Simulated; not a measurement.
# Bands of SnSeS along high-symmetry lines

A single layer of SnSeS with a hexagonal cell, 3.1 Å from its lowest to its highest nuclei; a = 3.787 Å in the plane. The plot shows bands computed with PBE (a plane-wave cutoff of 420 eV and 8 × 8 × 1 k-points). Zero is the top of the valence band.

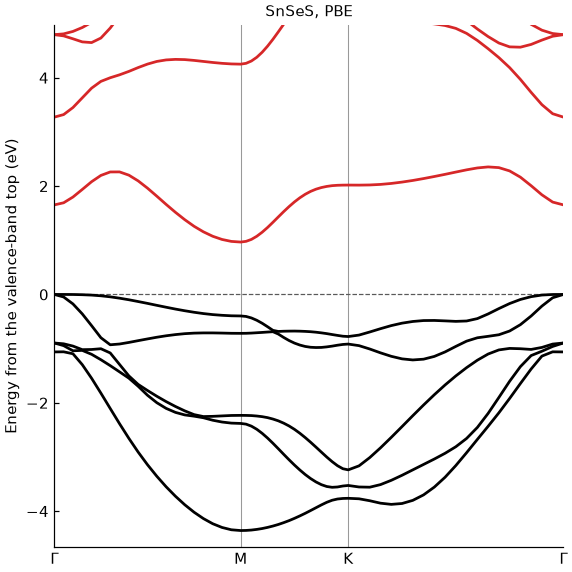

## Exercises

1. Where on the path is the highest filled state?
2. Where is the bottom of the conduction band?
3. Is the gap on this path direct, and how large is it?

## Answers

1. At Γ.
2. At M.
3. Indirect, 0.97 eV; the smallest vertical gap is 1.36 eV.

Gaps from PBE tend to fall short of measured ones, often by a third or more. Spin–orbit coupling is left out.

Measured cost: 4.5 s on 4 threads of AMD EPYC 9R45 (Zen 5), shared host (SCF and bands, PBE, SnSeS, 3 atoms, k-mesh 8×8×1, cutoff 420 eV).
